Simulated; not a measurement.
# The antisite Al_H in AlH3 (Fd-3m) at charge +2, part 2 of 2

Aim: the structure, spin and electronic states of Al_H in AlH3 (Fd-3m) with charge +2. The model is a cell of 64 host atoms with 1 H taken out and 1 Al put in.

Plane-wave PAW DFT, PBEsol; relaxation and single points of a defect supercell at fixed charge in a uniform background.

So far: Set-up; Relaxing the atoms, PBEsol.

## 2. Relaxing the atoms, PBEsol (continued)

Level of this step: plane-wave PAW DFT, PBEsol; relaxation of all atoms of a defect supercell at fixed charge in a uniform background.

The steps of the relaxation (22 of 24):

| step | energy less that of the first step (eV) | largest force component (eV/Å) |
| --- | --- | --- |
| 1 | 0.0000 | 17.7470 |
| 2 | -8.4850 | 8.9381 |
| 3 | -12.5168 | 4.7461 |
| 4 | -13.9868 | 3.0160 |
| 5 | -14.7561 | 1.9674 |
| 6 | -15.2034 | 1.3340 |
| 8 | -15.6752 | 0.6422 |
| 9 | -15.8116 | 0.4892 |
| 10 | -15.9406 | 0.3224 |
| 11 | -16.0687 | 0.3092 |
| 12 | -16.1967 | 0.2831 |
| 13 | -16.3074 | 0.1129 |
| 14 | -16.2269 | 0.4127 |
| 15 | -16.3349 | 0.0792 |
| 16 | -16.3511 | 0.0431 |
| 17 | -16.3703 | 0.1095 |
| 19 | -16.4261 | 0.2354 |
| 20 | -16.4033 | 0.3894 |
| 21 | -16.4457 | 0.0993 |
| 22 | -16.4487 | 0.0726 |
| 23 | -16.4506 | 0.0232 |
| 24 | -16.4514 | 0.0149 |

Relaxation steps 14, 20 were tried and not accepted.

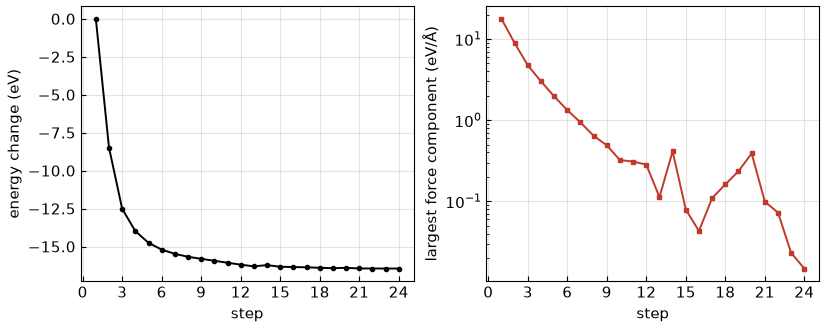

Energy and largest force along the relaxation.

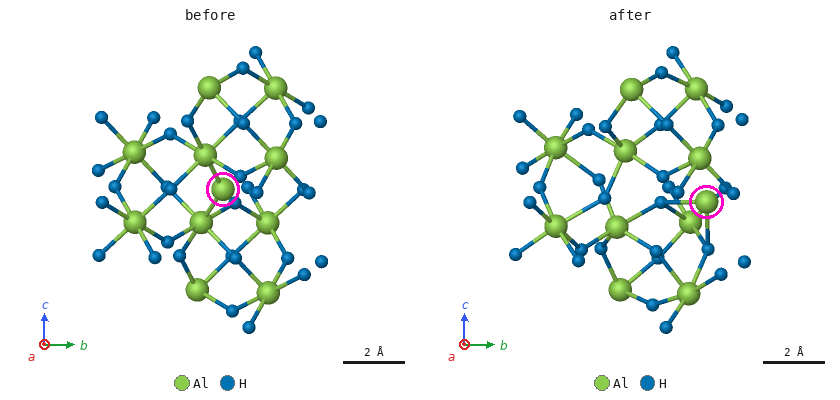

Before and after: the atoms that start within 5 Å of the centre. Al32, which moves most, is ringed if it is among them. Bonds to atoms that aren't drawn are left out.

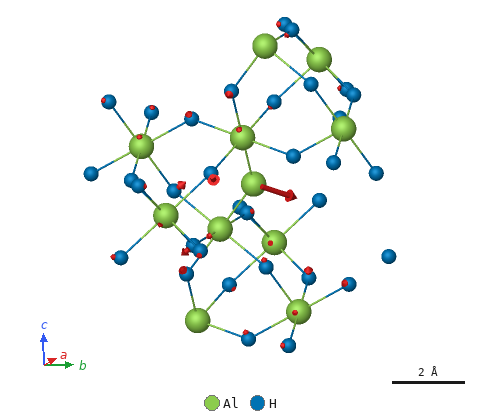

Displacements in the relaxation from the typed sites near the centre, scaled, the mean shift taken out; the longest in the cell stands for 2.22 Å. Bonds to atoms that aren't drawn are left out.

The atoms that moved most (Å, from the sites as typed, ahead of the random displacement, the mean shift of all atoms taken out):

```
atom      dx      dy      dz  length
Al32  -0.836   2.021  -0.389   2.221
 H40  -0.671   0.380  -0.313   0.832
 H34   0.411   0.266   0.240   0.546
 H20  -0.284  -0.296  -0.275   0.494
 H50   0.323  -0.112   0.294   0.451
 H54  -0.367  -0.058   0.224   0.433
 H56   0.280  -0.186  -0.190   0.386
 Al6  -0.093  -0.244  -0.167   0.311
```

The largest force component ends at 0.0149 eV/Å, within the tolerance of 0.02 eV/Å. The energy fell by 16.45 eV, counted from the randomly displaced start.

Neighbours of Al32 at the end:

```csv
atom,distance (Å)
H50,1.920
H42,1.950
H37,2.022
H58,2.368
H23,2.611
Al2,2.817
Al6,3.074
Al10,3.078
```

## 3. Single point

Defect states can disperse in a cell of this size, so the energy is taken again at a 2×2×2 shifted mesh, on the relaxed structure. This run also reports how far each state near the gap is spread.

The sampling is now a 2×2×2 shifted mesh.

qp2.point/input.yaml

```yaml
crystal:
  checkpoint: "../qp2.relax.run"
  host: checkpoint
total_charge: 2
basis:
  ecutwfc: 420
  xc_grid: 2
hamiltonian:
  xc: pbesol
kpoints:
  mp_grid: { grid: [2, 2, 2], shift: [0.5, 0.5, 0.5] }
scf:
  occupations: { method: fermi_dirac, width: 0.01 }
  max_iter: 80
output:
  forces: true
  eigenvalues: true
  charged_corrections:
    epsilon: 3.61
    static_epsilon: 7.73
    defect_position: [0.5, 0.696701, 0.5]
  eigenstates: { localisation: true }
  populations: true
checkpoint:
  read: "../qp2.relax.run"
  write: "../qp2.point.run"
  compress: false
  write_wavefunctions: false
  write_every: 100000
```

On the command line:

```bash
> dft run input.yaml --threads 4 --pin off --max-ram 7536MiB --backend cpu --events-out ev --progress --plain --runs-dir out
```

Numbers of over 12 decimals in the logs are rounded to 6 here.

The log of the run:

```text
[...]
crystal.checkpoint: the structure is that of <dir>, a `relax` run, at its step 24: its result, under pbesol at a charge of 2 e; 64 atoms read, 0 with a starting moment; crystal.structure_sha256 for this input is
[...]
Crystal: 64 atoms, lattice volume = 734.122 Å³
Basis set: ecut = 420 eV, 14363 PW (Γ), exchange–correlation on 128×128×128 points (8 copies of the dense FFT grid, shifted against one another)
Bands: 112, of which v1, the nominal top of the filled ones, is band 48 counted from 1 (47 counted from 0)
Symmetry: 1 space group operations
[...]
k-points: 4 of 8 (time reversal used)
[...]
iter 1 solved again at ethr=4.01e-6 eV; its pass at ethr=3.10e-3 eV (dr2=3.85e-3 eV) is discarded
[...]
SCF iter   5: F=-9653.195461 eV  HF=-9653.195461 eV  |F-HF|=6.41e-8  |Δ(HF+E_count)|=   9.58e-8  Δρ=2.25e-6  dr2=9.05e-8  ethr=1.04e-10  ⟨swp⟩=8.5  Hψ=2236  notcnv=0
SCF 1 converged in 5 iterations: F = -9653.195461 eV  dr2 = 9.05e-8
[...]
SCF converged after 5 iterations
Free energy (F): -9653.195461 eV
[...]
Internal energy: -9653.195461 eV  (E = F + TS)
E sigma→0 (E₀):  -9653.195461 eV
Fermi energy:    1.304567 eV
[...]
--- Forces (eV/Å), atoms counted from 1 ---
  atom   1  Al     0.00373814     0.00708176     0.00814289
  atom   2  Al     0.01359880    -0.01251708    -0.00394901
  [... 3 atoms left out ...]
  atom   6  Al    -0.02891813    -0.02170897    -0.01872134
  [... 9 atoms left out ...]
  atom  16  Al    -0.02000121     0.00528940    -0.01006443
  [... 7 atoms left out ...]
  atom  24  H      0.01225598     0.01349909    -0.01232899
  [... 7 atoms left out ...]
  atom  32  Al     0.00758077     0.01370901     0.03349011
  [... 1 atom left out ...]
  atom  34  H     -0.00579272     0.00834667     0.02055677
  [... 5 atoms left out ...]
  atom  40  H     -0.00200454     0.01589811     0.01593447
  [... 1 atom left out ...]
  atom  42  H     -0.00505027     0.00171849    -0.00346140
  [... 5 atoms left out ...]
  atom  48  H     -0.02773552    -0.02645321     0.01419840
  [... 9 atoms left out ...]
  atom  58  H      0.00171025     0.01823314    -0.01373351
  [... 5 atoms left out ...]
  atom  64  H      0.02293340    -0.02555644    -0.02150849
  max |Σ_I F_I| component: 8.12e-5 eV/Å
--- Charged-cell corrections in eV (Makov–Payne, q = +2.000 e, ε = 3.610 of the electrons, 7.730 with the ions) ---
[...]
E_corr1          = +2.509132  (monopole, q²α_M/2εL)
  F Makov-Payne    = n/a  (the rows are of the electrons' constant alone; dft place-levels tells what screens the charge)
[...]
--- Band table (eV) ---
[...]
[... further k-points left out ...]
--- Löwdin populations: 64 sites ---
  site symbol       q [e]
     0     Al      2.2638
     1     Al      2.2396
  [... 3 atoms left out ...]
     5     Al      2.2492
  [... 9 atoms left out ...]
    15     Al      2.2631
  [... 7 atoms left out ...]
    23      H      1.1957
  [... 7 atoms left out ...]
    31     Al      2.6015
  [... 1 atom left out ...]
    33      H      1.1878
  [... 5 atoms left out ...]
    39      H      1.1907
  [... 1 atom left out ...]
    41      H      1.1603
  [... 5 atoms left out ...]
    47      H      1.1841
  [... 9 atoms left out ...]
    57      H      1.1607
  [... 5 atoms left out ...]
    63      H      1.1667
  spilling = 0.013987 (of n_electrons = 96.000000)
```

Wall time 19 s (4 threads of Arm Neoverse V1, shared host); peak memory 1.7 GiB.

The column dr2 measures how far the density is from self-consistency, as an energy; F and HF (Harris–Foulkes) agree once it is small.

Under PBEsol at a 2×2×2 shifted mesh the largest force component on this structure is 0.03 eV/Å.

States next to the filling edge at the first k-point, on the run's own zero (eigenstates.tsv). The participation number counts the atoms that a state is spread over, of 64; bands count from 0.

| spin | band | energy (eV) | occupation | participation | largest share on | share |
| --- | --- | --- | --- | --- | --- | --- |
| both | 42 | -1.205 | 2.00 | 36.8 | H30 | 0.07 |
| both | 43 | -1.012 | 2.00 | 39.1 | H45 | 0.06 |
| both | 44 | -0.868 | 2.00 | 37.8 | H48 | 0.06 |
| both | 45 | -0.619 | 2.00 | 31.9 | H55 | 0.07 |
| both | 46 | -0.400 | 2.00 | 38.6 | H18 | 0.05 |
| both | 47 | -0.007 | 2.00 | 4.8 | Al32 | 0.45 |
| both | 48 | 2.599 | 0.00 | 29.4 | Al32 | 0.07 |
| both | 49 | 3.219 | 0.00 | 42.5 | Al13 | 0.06 |
| both | 50 | 3.358 | 0.00 | 37.4 | Al32 | 0.10 |
| both | 51 | 3.377 | 0.00 | 50.6 | Al32 | 0.04 |
| both | 52 | 3.610 | 0.00 | 33.4 | Al32 | 0.10 |

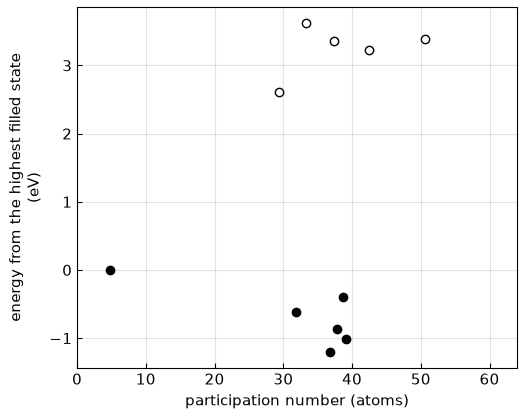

States next to the filling edge at the first k-point: energy against spread. Filled marks are occupied, open marks empty.

Under PBEsol at the first k-point of a 2×2×2 shifted mesh, the highest filled state is spread over 5 of 64 atoms, and the lowest empty one, 2.61 eV above it, is spread over 29 of 64 atoms.

Löwdin populations of the atoms near the centre, and their excess over far atoms of the same element, which can also hold differences between inequivalent host sites (the log counts sites from 0):

```
atom  distance from the centre (Å)  electrons  excess
 H40                          1.81      1.191   0.002
Al16                          1.95      2.263  -0.006
 Al6                          1.99      2.249  -0.019
 H34                          2.05      1.188  -0.001
 H58                          2.11      1.161  -0.028
 H64                          2.21      1.167  -0.022
Al32                          2.21      2.602   0.333
 H42                          2.25      1.160  -0.028
```

## 4. Results

```yaml
charge: +2
total_moment: none, the run has no spin polarisation
energy_gained_in_the_first_finished_relaxation_of_this_state_as_set_up: 16.45 eV, from the randomly displaced start
largest_displacement_from_the_ideal_sites: 2.22 Å
neighbours_of_al32: H 1.92, H 1.95, H 2.02, H 2.37, H 2.61, Al 2.82 Å
move_of_al32_off_its_site: 2.22 Å
highest_filled_state_at_the_first_k_point: spread over 5 of 64 atoms
lowest_empty_state_at_the_first_k_point: 2.61 eV above it, spread over 29 of 64 atoms
```

What this shows: At charge +2 the cell relaxes by 16.45 eV from its start (a figure that depends in part on that start) in its first finished relaxation; after the last one (PBEsol) atoms stand up to 2.22 Å from the ideal sites; at the first k-point the highest filled state is spread over 5 of 64 atoms and the lowest empty one lies 2.61 eV above it. The energy fell by 16.451 eV from the randomly displaced start; against the sites as typed, Al32 ends farthest off, by 2.22 Å, once the mean shift is taken out. Al32 ends 2.21 Å from where it was put, so the defect's name tells the start alone. Atoms in the farther half of the cell moved by 0.12 Å (median): the host may distort by itself, the coarse k-points may move its atoms, or the cell is too small for the defect's strain, so these moves and energies may not be those of an isolated defect. What this leaves open: PBEsol makes the gap too small and tends to spread out bound carriers.

[Logs are printed without paths, hosts, clocks, repeated set-up lines and the standing remarks that a program may print on its own settings, such as how far it seeks lower states.]

[Hosts, paths, dates, database ids (printed as entryN), source tags and the programs' standing remarks are cut or masked in the printed files.]

[A defect's name tells the site on which it was built; relaxed atoms can leave that site.]

[For some hosts the program warned that the k-mesh of the response run may be too coarse for force constants and the static dielectric constant; such warnings are not shown here.]
